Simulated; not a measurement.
# SnO₂: electron bands under strain

Cassiterite (SnO₂), tetragonal, space group P4₂/mnm (No. 136), with a = 4.738 Å and c = 3.187 Å. Calculated with the LDA functional (a plane-wave cutoff of 420 eV and 4 × 4 × 6 k-points). Changes of the cell edges count from the unstrained cell. Each panel has its zero at its own valence-band top.

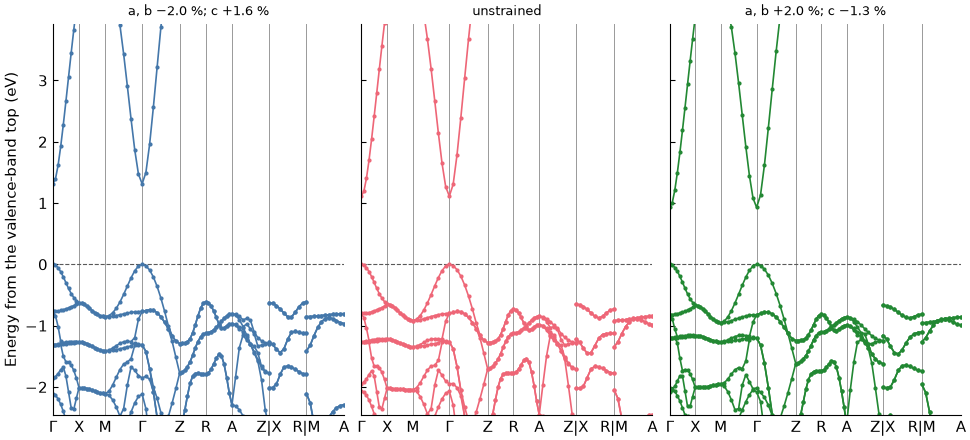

| cell | gap on the path (eV) | smallest vertical gap (eV) | valence top | conduction bottom |
| --- | --- | --- | --- | --- |
| a, b −2.0 %; c +1.6 % | 1.31 | 1.31 | Γ | Γ |
| unstrained | 1.11 | 1.11 | Γ | Γ |
| a, b +2.0 %; c −1.3 % | 0.93 | 0.93 | Γ | Γ |

The gap on this path is largest at a, b −2.0 %; c +1.6 %, 1.31 eV, and smallest at a, b +2.0 %; c −1.3 %, 0.93 eV. LDA as a rule gives too small a gap, so the measured one is probably larger. No spin–orbit coupling is included, which for Sn changes the bands noticeably.

What the underlying runs cost (SCF and bands, LDA, SnO2, 6 atoms, k-mesh 4×4×6, cutoff 420 eV): 3 runs, 2.8 to 3 s each, on 14 threads of Arm Neoverse V2, shared host.
